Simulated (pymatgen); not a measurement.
# Cs₂LiGaF₆: powder lines when the lattice is scaled

Cs₂LiGaF₆ (space group P3̄m1, No. 164), with a = 6.249 Å and c = 5.086 Å. Kinematic patterns for X-rays of 0.6887 Å, computed for this cell and for copies with all axes scaled by −1.0 % and +1.0 %.

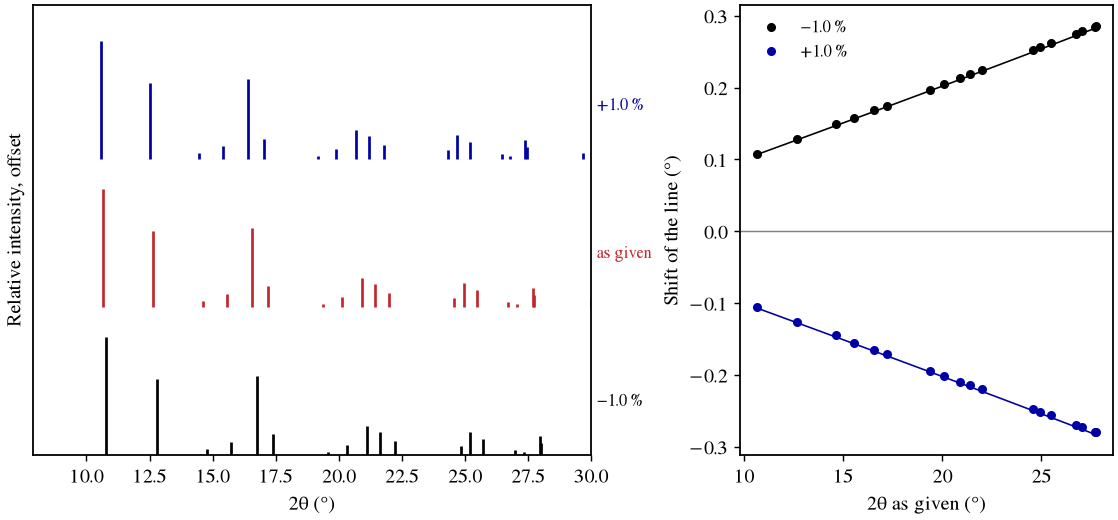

When every axis shrinks by 1.0 %, (011) at 10.66° moves by 0.11° and (023) at 27.74° by 0.29°. Differentiating Bragg's law gives Δ(2θ) = −2 tan θ · Δd/d (the curves on the right), so the same strain shifts lines at high angles most. That's why lattice constants are best taken from them.

Wall times of the underlying runs (pymatgen, X-ray powder pattern, Cs2LiGaF6): 3 runs, 1.5 to 1.6 s each, on 1 thread of Arm Neoverse V1, shared host.
